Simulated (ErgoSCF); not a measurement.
# C2H4O (oxirane): HF/cc-pVDZ (Cartesian functions)

Aim: the energy change on altering one bond length of C2H4O (oxirane) at HF/cc-pVDZ (Cartesian functions), from 2 runs. 

The calculation is run with ErgoSCF 3.8.

1 further run of the same task is left out (set aside as unsound or not needed).

**Experimental background.**

From NIST CCCBDB, for the gas: dipole moment 1.89 D.

The runs below are set against these values where they give the same quantity.

### 1 Starting point

C2H4O has 7 atoms, charge 0, and is taken as a singlet. As SMILES, `C1CO1`. The shape is that of a PBE0-D4/def2-TZVP optimisation.

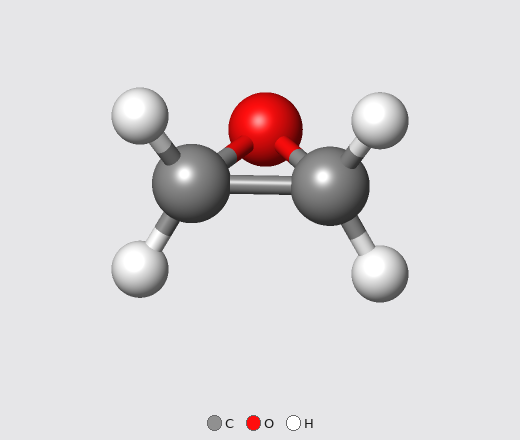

Viewed from a chosen angle; carbon grey, oxygen red, hydrogen white.

### 2 A single-point energy at HF/cc-pVDZ (Cartesian functions)

Contents of molecule.xyz:

```xyz
7

C     -0.604500    -0.272900    -0.303700
C      0.650000     0.164200     0.297000
O     -0.339900     1.100600    -0.086300
H     -0.619200    -0.584700    -1.344900
H     -1.378400    -0.703100     0.326900
H      0.797000     0.054800     1.368500
H      1.556200     0.173200    -0.303300
```

The basis set cc-pVDZ is read from a file made from the Basis Set Exchange's data (not shown).

Run with:

```
$ ergo -m molecule.xyz -e 'set_nthreads(1)' -e 'use_6_d_functions = 1' -e 'basis = "cc-pVDZ"' -e 'scf.use_diagonalization = 1' -e 'tmpdir = "."' -e 'spin_polarization = 0' -e 'scf.max_number_of_iterations = 80' -e 'scf.output_mulliken_pop = 1' -e 'run "HF"'
```

The program printed:

```text
INMA ERGO version 3.8
INMA  use_6_d_functions := 1
INMA  basis := cc-pVDZ
INMA Basis really set to cc-pVDZ
INMA  use_diagonalization := 1
INMA  spin_polarization := 0
INMA  max_number_of_iterations := 80
INMA  output_mulliken_pop := 1
INMA running HF
INMA Running HF
INSC SCF_general constructor, number of basis functions: 65
INSC Min internuclear distance:      2.05410 a.u.  =      1.08698 Angstrom
INSC Max internuclear distance:      5.90887 a.u.  =      3.12684 Angstrom
INSC Euclidean norm of overlap matrix =          8.84197735159  (acc 1.49e-08)
INSC Euclidean norm of invCholFactor after truncation =         18.32147056960
INSC Beginning of SCF cycle 1
INSC nuclearEnergy, energy_2el, energy = 75.707398, 96.142136, -55.382379
INSC Energy   1 =        -55.38237925543
INSC maxabs FDS-SDF is     4.76
INDE E_HOMO =         -1.31052473893
INDE E_LUMO =         -1.22351725638
INSC Beginning of SCF cycle 2
INSC nuclearEnergy, energy_2el, energy = 75.707398, 168.767399, -141.312638
INSC Energy   2 =       -141.31263842115
INSC maxabs FDS-SDF is    0.953
INSC using DIIS to get combined Fock matrix, number of iters used for DIIS:  2
INDE E_HOMO =          0.21755581654
INDE E_LUMO =          0.30062097420
INSC Beginning of SCF cycle 3
INSC nuclearEnergy, energy_2el, energy = 75.707398, 95.471917, -137.273193
INSC Energy   3 =       -137.27319258662  ( diff      4.039445834536707 )
INSC maxabs FDS-SDF is     1.51
INSC restarting DIIS because energy did not improve.
INSC mixing best Fock matrix so far with next one, stepLength =   0.400000
INDE E_HOMO =         -0.48941776724
INDE E_LUMO =         -0.30525055938
INSC Beginning of SCF cycle 4
INSC nuclearEnergy, energy_2el, energy = 75.707398, 145.610906, -150.862391
INSC Energy   4 =       -150.86239091838  ( diff     -9.549752497230372 )
INSC maxabs FDS-SDF is    0.589
INSC mixing best Fock matrix so far with next one, stepLength =   0.400000
INSC increased steplength by factor 1.1, stepLength =   0.440000
INDE E_HOMO =         -0.30800820606
INDE E_LUMO =          0.14007346541
INSC Beginning of SCF cycle 5
INSC nuclearEnergy, energy_2el, energy = 75.707398, 134.957364, -152.567206
INSC Energy   5 =       -152.56720592781  ( diff     -1.704815009427989 )
INSC maxabs FDS-SDF is    0.172
INSC mixing best Fock matrix so far with next one, stepLength =   0.440000
INSC increased steplength by factor 1.1, stepLength =   0.484000
INDE E_HOMO =         -0.28368909206
INDE E_LUMO =          0.17220990702
INSC Beginning of SCF cycle 6
INSC nuclearEnergy, energy_2el, energy = 75.707398, 130.965939, -152.823147
INSC Energy   6 =       -152.82314664897  ( diff     -0.255940721158652 )
INSC maxabs FDS-SDF is   0.0749
INSC mixing best Fock matrix so far with next one, stepLength =   0.484000
INSC increased steplength by factor 1.1, stepLength =   0.532400
INDE E_HOMO =         -0.34033445883
INDE E_LUMO =          0.18383164923
INSC Beginning of SCF cycle 7
INSC nuclearEnergy, energy_2el, energy = 75.707398, 129.704495, -152.865259
INSC Energy   7 =       -152.86525866706  ( diff     -0.042112018087039 )
INSC maxabs FDS-SDF is   0.0371
INSC mixing best Fock matrix so far with next one, stepLength =   0.532400
INSC increased steplength by factor 1.1, stepLength =   0.585640
INDE E_HOMO =         -0.39110981156
INDE E_LUMO =          0.18749969572
INSC Beginning of SCF cycle 8
INSC nuclearEnergy, energy_2el, energy = 75.707398, 129.325625, -152.874711
INSC Energy   8 =       -152.87471057559  ( diff     -0.009451908529684 )
INSC maxabs FDS-SDF is     0.02
INSC using DIIS to get combined Fock matrix, number of iters used for DIIS:  1
INDE E_HOMO =         -0.44098806015
INDE E_LUMO =          0.18956974763
INSC Beginning of SCF cycle 9
INSC nuclearEnergy, energy_2el, energy = 75.707398, 129.140968, -152.878163
INSC Energy   9 =       -152.87816285615  ( diff     -0.003452280562612 )
INSC maxabs FDS-SDF is  0.00445
INSC using DIIS to get combined Fock matrix, number of iters used for DIIS:  2
INDE E_HOMO =         -0.44787926656
INDE E_LUMO =          0.18978536434
INSC Beginning of SCF cycle 10
INSC nuclearEnergy, energy_2el, energy = 75.707398, 129.200633, -152.878430
INSC Energy  10 =       -152.87842976742  ( diff     -0.000266911266863 )
INSC maxabs FDS-SDF is   0.0014
INSC using DIIS to get combined Fock matrix, number of iters used for DIIS:  3
INDE E_HOMO =         -0.44552517354
INDE E_LUMO =          0.19047716505
INSC Beginning of SCF cycle 11
INSC nuclearEnergy, energy_2el, energy = 75.707398, 129.165578, -152.878453
INSC Energy  11 =       -152.87845338037  ( diff     -0.000023612950883 )
INSC maxabs FDS-SDF is 0.000704
INSC using DIIS to get combined Fock matrix, number of iters used for DIIS:  4
INDE E_HOMO =         -0.44618393098
INDE E_LUMO =          0.19030081658
INSC Beginning of SCF cycle 12
INSC nuclearEnergy, energy_2el, energy = 75.707398, 129.175436, -152.878457
INSC Energy  12 =       -152.87845698790  ( diff     -0.000003607533415 )
INSC maxabs FDS-SDF is   0.0003
INSC using DIIS to get combined Fock matrix, number of iters used for DIIS:  5
INDE E_HOMO =         -0.44605109663
INDE E_LUMO =          0.19026116416
INSC Beginning of SCF cycle 13
INSC nuclearEnergy, energy_2el, energy = 75.707398, 129.173676, -152.878458
INSC Energy  13 =       -152.87845771224  ( diff     -0.000000724336758 )
INSC maxabs FDS-SDF is 7.55e-05
INSC using DIIS to get combined Fock matrix, number of iters used for DIIS:  6
INDE E_HOMO =         -0.44611380288
INDE E_LUMO =          0.19026539802
INSC Beginning of SCF cycle 14
INSC nuclearEnergy, energy_2el, energy = 75.707398, 129.174416, -152.878458
INSC Energy  14 =       -152.87845773189  ( diff     -0.000000019652646 )
INSC maxabs FDS-SDF is 3.02e-05
INSC using DIIS to get combined Fock matrix, number of iters used for DIIS:  7
INDE E_HOMO =         -0.44608932077
INDE E_LUMO =          0.19026290472
INSC Beginning of SCF cycle 15
INSC nuclearEnergy, energy_2el, energy = 75.707398, 129.174271, -152.878458
INSC Energy  15 =       -152.87845773533  ( diff     -0.000000003434650 )
INSC maxabs FDS-SDF is 4.03e-06
INSC using DIIS to get combined Fock matrix, number of iters used for DIIS:  8
INDE E_HOMO =         -0.44609126722
INDE E_LUMO =          0.19026352329
INSC Beginning of SCF cycle 16
INSC nuclearEnergy, energy_2el, energy = 75.707398, 129.174288, -152.878458
INSC Energy  16 =       -152.87845773542  ( diff     -0.000000000097771 )
INSC maxabs FDS-SDF is  4.6e-07
INSC using DIIS to get combined Fock matrix, number of iters used for DIIS:  9
INDE E_HOMO =         -0.44609118825
INDE E_LUMO =          0.19026357989
INSC Beginning of SCF cycle 17
INSC nuclearEnergy, energy_2el, energy = 75.707398, 129.174285, -152.878458
INSC Energy  17 =       -152.87845773543  ( diff     -0.000000000002501 )
INSC maxabs FDS-SDF is 1.05e-07
RESC CONVERGED after  17 iterations.
RESC FINAL ENERGY:       -152.87845773543
TISC Main SCF loop took     19.80 usr cpu s       0.03 sys cpu s      19.83 wall s
INSC SCF: dipole_moment_x [atomic units] =       0.25857920
INSC SCF: dipole_moment_y [atomic units] =      -0.82353804
INSC SCF: dipole_moment_z [atomic units] =       0.05913173
INSC Sum of Mulliken charges (electrons):      24.0000000
INSC Mulliken charge of atom 0 =       0.0981027
INSC Mulliken charge of atom 1 =       0.0980783
INSC Mulliken charge of atom 2 =      -0.3914388
INSC Mulliken charge of atom 3 =       0.0488120
INSC Mulliken charge of atom 4 =       0.0488194
INSC Mulliken charge of atom 5 =       0.0488171
INSC Mulliken charge of atom 6 =       0.0488092
INSC Sum of Mulliken atomic charges:       0.0000000
```

Wall time 21 s (1 thread of Arm Neoverse V1, shared host); peak memory 0.26 GiB.

### 3 The distorted shape at the same level

Contents of geom.xyz:

```xyz
7
C2H4O
C     -0.592740    -0.023451     0.529289
C      0.661760     0.413649     1.129989
O     -0.328140     1.350049     0.746689
H     -0.619200    -0.584700    -1.344900
H     -1.366640    -0.453651     1.159889
H      0.808760     0.304249     2.201489
H      1.567960     0.422649     0.529689
```

The basis set cc-pVDZ is read from a file made from the Basis Set Exchange's data (not shown).

Run with:

```
$ ergo -m geom.xyz -e 'set_nthreads(1)' -e 'basis = "cc-pVDZ"' -e 'scf.use_diagonalization = 1' -e 'scf.output_mulliken_pop = 1' -e 'scf.max_number_of_iterations = 80' -e 'tmpdir = "."' -e 'use_6_d_functions = 1' -e 'run "HF"'
```

The program printed:

```text
[...]
INMA  use_6_d_functions := 1
[...]
INSC Energy   1 =        -54.52678569719
[...]
INDE E_LUMO =          0.06952728348
[...]
INSC Energy  19 =       -152.73135541490  ( diff     -0.000000000001052 )
[...]
RESC CONVERGED after  19 iterations.
RESC FINAL ENERGY:       -152.73135541490
[...]
INSC SCF: dipole_moment_x [atomic units] =       0.36319772
INSC SCF: dipole_moment_y [atomic units] =      -0.58766114
INSC SCF: dipole_moment_z [atomic units] =       0.59931935
[...]
```

Wall time 23 s (1 thread of Arm Neoverse V1, shared host); peak memory 0.26 GiB.

### 4 What came out

Level: HF/cc-pVDZ (Cartesian functions).

| quantity | value |
| --- | --- |
| first shape: total energy | -152.87846 Eh |
| first shape: dipole moment | 2.20 D |
| distorted shape: total energy | -152.73136 Eh |
| distorted shape: dipole moment | 2.32 D |
| energy change with the C1–H4 bond stretched from 1.087 to 1.957 Å | 4.003 eV |

**Reading.** One bond (distorted shape) is far stretched, which a spin-restricted single reference describes badly; a broken-symmetry solution may lie lower. With the C1–H4 bond stretched from 1.087 to 1.957 Å the energy rises by 4.00 eV (386 kJ/mol). The first shape isn't relaxed at this level, so the change isn't measured from a minimum. A restricted reference can't describe the breaking bond well at this length. The measured dipole moment is 1.89 D (NIST CCCBDB); the computed value is 0.31 D (16 %) too high.
